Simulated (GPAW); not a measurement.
# Momentum dependence of losses in InAs

InAs in the cubic space group F4̄3m; a = 6.036 Å. GPAW computed the loss function with LDA in the random-phase approximation, with local fields, on 10 × 10 × 10 k-points and with Lorentzian lines of 0.30 eV full width. Each curve belongs to one momentum that the fast electron hands over, and is widened by a Gaussian of 0.8 eV, much as a spectrometer would do.

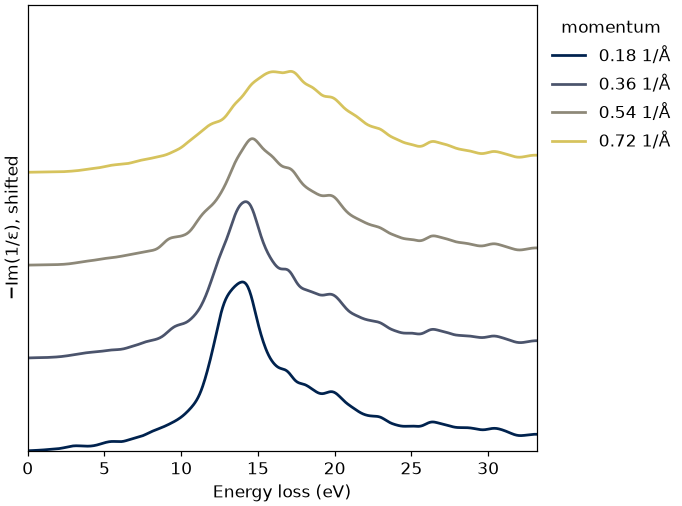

```
momentum (1/Å)  highest point (eV)  its height
          0.18                14.0        2.33
          0.36                14.2        2.15
          0.54                14.7        1.74
          0.72                17.2        1.39
```

The highest point moves up with momentum, from 14.0 to 17.2 eV. Such a step can come from weight that passes from one maximum to another, rather than from one excitation that shifts. The momentum points along a body diagonal of the cube.

Small ripples in the curves can come from the mesh.

Wall times in the study that this comes from, which may hold more runs than are used here (GPAW, LDA, InAs, 2 atoms, cutoff 500 eV), all on 1 thread of Arm Neoverse V1, shared host:

| run | k-mesh | local-field cutoff | wall time |
| --- | --- | --- | --- |
| SCF | 7×7×7 | – | 7.6 s |
| states at fixed density | 10×10×10 | – | 98 s |
| loss spectrum | 10×10×10 | 50 eV | 1.8 min |

Each time is that of one step. Some steps read the files of earlier runs, which need not all be listed here.
